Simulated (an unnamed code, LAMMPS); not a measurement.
# Amorphous SiO2 (96 atoms), relaxed: mesh and functional compared

Which bonds does the relaxation leave, and how do the Kohn-Sham gap, forces and pressure change with k-mesh and functional?

Calculated with the unnamed code: Kohn-Sham DFT, PBE, PAW (set soft_2), plane waves; cutoff 420 eV, Γ point, fermi-dirac smearing of 0.025 eV.

**The cell**

Density at the start: 2.20 g/cm³. The cell holds 96 atoms: 32 Si and 64 O. Cell: a = 11.322 Å, b = 11.322 Å, c = 11.322 Å, α = 90.0°, β = 90.0°, γ = 90.0°. 96 atoms (32 Si, 64 O) placed at random at 2.2 g/cm³, melted at 5000 K for 10 ps at fixed volume with the Morse and Coulomb pair potential with partial charges (Pedone, Malavasi, Menziani, Cormack and Segre, J. Phys. Chem. B 110, 11780 (2006)). Quenched from 5000 K to 300 K at 50 K/ps and fixed volume, held 5 ps, then minimised at fixed cell.

Cell and atoms were relaxed with PBE. The walk converged after 7 steps by the program's count, with a largest force component of 0.0110 eV/Å; it began at an r.m.s. force component of 0.69 eV/Å. The edges went from 11.322, 11.322, 11.322 to 11.176, 10.881, 11.509 Å, and the volume from 15.117 to 14.571 Å³ an atom (-3.6 %).

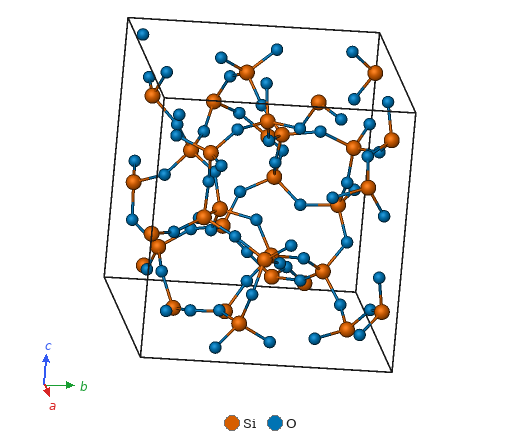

The relaxed cell. Bonds to atoms that aren't drawn are left out. Some periodic images of atoms are drawn too.

The input of the reference single point:

```yaml
crystal:
  lattice:
    - [11.17454, -0.01017, -0.16735]
    - [-0.01017, 10.88021, -0.08017]
    - [-0.16735, -0.08017, 11.50792]
  atoms:
    - { symbol: Si, position: [0.32749, 0.24069, 0.60438] }
    - { symbol: Si, position: [0.01758, 0.14936, 0.0589] }
    - { symbol: Si, position: [0.35505, 0.06402, 0.81266] }
    - { symbol: Si, position: [0.93758, 0.01013, 0.45748] }
    [... 90 atom lines left out ...]
    - { symbol: O, position: [0.58982, 0.46389, 0.19383] }
    - { symbol: O, position: [0.15947, 0.13861, 0.08717] }
kpoints:
  mp_grid: { grid: [1, 1, 1] }
hamiltonian:
  xc: pbe
scf:
  occupations: { method: fermi_dirac, width: 0.025 }
output:
  forces: true
  stress: true
  populations: true
  dos:
    method: { smearing: { sigma: 0.08 } }
    de: 0.05
    projected: { site_lists: { O: [O], Si: [Si] } }
  eigenvalues: true
  write_density: true
  write_potential: true
  volumetric_format: npy
```

**Bonds after relaxation**

Bonds by pair of elements; cutoffs follow the first minimum of g(r), held within bounds set by covalent radii, and pairs that aren't listed don't count as bonded:

```
pair A-B  cutoff (Å)  bonds  mean length (Å)  spread (Å)  shortest (Å)  B about A  A about B
    O-Si        2.08    128             1.63       0.012          1.60          2          4
```

How many atoms have how many bonded neighbours:

```
element  mean   2   4
      O     2  64   0
     Si     4   0  32
```

**Beside experiment**

**Experiments to compare with.** The density of pristine, uncompressed silica glass was measured at room temperature as a reference for densified samples (“Siliceous zeolite-derived topology of amorphous silica”, 2023, PMC10710485): density 2.2 g/cm³. A silica glass plate was measured by high-energy x-ray diffraction at 20 K and the Si-O distance was taken from the first PDF peak (“Polyhedral units and network connectivity in calcium aluminosilicate glasses from high-energy x-ray diffraction”, 2000, arxiv:cond-mat/0007490): nearest Si–O distance 1.61 Å; number of O about Si 4. The nearest silicon-silicon distance in amorphous silica was obtained by fitting a symmetric peak to the measured radial distribution (as quoted in “New insights into the origin of the first sharp diffraction peak in amorphous silica from an analysis of chemical and radial ordering”, 2024, arxiv:2403.10632): nearest Si–Si distance 3.08 Å; nearest O–O distance 2.63 Å. The mean Si-O-Si angle was obtained by reanalysing earlier high-energy photon diffraction data in combination with published neutron diffraction data on silica glass (“Bond angle distribution in amorphous germania and silica”, 1996, arxiv:chem-ph/9603004): Si–O–Si angle 148.3 °.

Against the measurements quoted at the start:

```
              quantity   measured   this cell  difference                 method of the measurement
               density  2.2 g/cm³  2.28 g/cm³      +3.8 %                    tabulated bulk density
 nearest Si–O distance     1.61 Å      1.63 Å      +1.3 %         high-energy XRD, PDF Gaussian fit
nearest Si–Si distance     3.08 Å      3.08 Å      +0.0 %     diffraction, Gaussian radial peak fit
  nearest O–O distance     2.63 Å      2.66 Å      +1.1 %     diffraction, Gaussian radial peak fit
  number of O about Si          4           4      +0.0 %         high-energy XRD, PDF Gaussian fit
         Si–O–Si angle    148.3 °       144 °      -2.8 %  x-ray and neutron diffraction, model fit
```

The cell differs from the measured distances by up to 1.3 %, neighbour counts by up to 0.0 %, angles by up to 2.8 % and density by up to 3.8 %. Distances of this cell are positions of the first main peak of g(r), or bond means where the peak is narrow; means over all bonds within a cutoff lie farther out for broad shells. The network comes from the model that made the cell; DFT moved the atoms only locally, and no bond changed. Our coordination numbers hang on a cutoff, and experiments count neighbours in their own ways.

**Levels of theory**

Single points at the relaxed geometry:

| functional | k-mesh | Kohn-Sham gap (eV) | pressure (GPa) | r.m.s. force component (eV/Å) | SCF cycles | time |
| --- | --- | --- | --- | --- | --- | --- |
| PBE | 1×1×1 | 5.521 | 0.01 | 0.003 | 9 | 24 s |
| PBE | 2×2×2 | 5.466 | 0.01 | 0.004 | 9 | 3.5 min |
| HSE06 | 1×1×1 | 7.348 | -4.69 | 0.178 | 15 | 5.3 min |
| r2SCAN | 1×1×1 | 6.204 | -4.63 | 0.149 | 9 | 52 s |
| PBEsol | 1×1×1 | 5.471 | -2.37 | 0.058 | 9 | 20 s |

The gap is that between the highest filled and lowest empty Kohn-Sham level on the run's k-points. Cutoffs: 420 eV for PBE, HSE06 and PBEsol; 500 eV for r2SCAN. Times come from shared hosts and are rough.

**Findings**

By these cutoffs 100 % of O atoms have 2 and 100 % of Si atoms have 4 neighbours. The Kohn-Sham gap is 5.52 eV with PBE on the 1×1×1 mesh and 5.47 eV on 2×2×2. On the 1×1×1 mesh HSE06 changes the gap by +1.83 eV against PBE. Carrying that shift over to the 2×2×2 mesh gives 5.47 + 1.83 = 7.29 eV, an estimate that takes the shift to be alike at all k-points. On the reference's mesh the gap changes with r2SCAN by +0.68 eV and PBEsol by -0.05 eV. Against the reference the pressure changes with HSE06 by -4.7 GPa, r2SCAN by -4.6 GPa and PBEsol by -2.4 GPa; a negative change means a smaller volume than PBE would take. The denser mesh moves the energy by -0.3 meV/atom and the pressure by +0.00 GPa.

Limits: All single points share the geometry relaxed with PBE. The volume changed by -3.6 % on relaxing; in so small a cell, on this mesh and at this cutoff, the relaxed density is rough. One sample; tail or defect levels can set the gap of a disordered cell. The quench rate of 50 K/ps is many orders above laboratory rates, so the cell is likely richer in defects and strain than a real sample. The network of bonds at the start is that of the classical potential that made the cell, and needn't be the one that DFT or experiment would give. In some runs the program notes that the exchange-correlation potential is rough where the density is thin, it cut back its work space to fit the memory limit, the exchange threshold is loose for the stress and the SCF threshold is loose for the stress.

Wall times in the study that this comes from, which may hold more runs than are used here (SiO2, 96 atoms), on shared hosts:

| program | run | level | k-mesh | cutoff | hardware | wall time |
| --- | --- | --- | --- | --- | --- | --- |
| unnamed code | SCF | PBE | 1×1×1 | 420 eV | 4 threads of Arm Neoverse V2 | 13 s |
| unnamed code | cell relaxation | PBE | 1×1×1 | 420 eV | 4 threads of Arm Neoverse V2 | 2 min |
| unnamed code | SCF and DOS | PBE | 1×1×1 | 420 eV | 4 threads of Arm Neoverse V2 | 24 s |
| unnamed code | SCF and DOS | PBE | 2×2×2 | 420 eV | 4 threads of Arm Neoverse V2 | 3.5 min |
| unnamed code | SCF and DOS | HSE06 | 1×1×1 | 420 eV | 4 threads of Arm Neoverse V2 | 5.3 min |
| unnamed code | SCF and DOS | r2SCAN | 1×1×1 | 500 eV | 4 threads of Arm Neoverse V2 | 52 s |
| unnamed code | SCF and DOS | PBEsol | 1×1×1 | 420 eV | 4 threads of Arm Neoverse V2 | 20 s |

[Logs are printed without paths, hosts, clocks, repeated set-up lines and the standing remarks that a program may print on its own settings, such as how far it seeks lower states.]

[Hosts, paths, dates, database ids (printed as entryN), source tags and the programs' standing remarks are cut or masked in the printed files.]
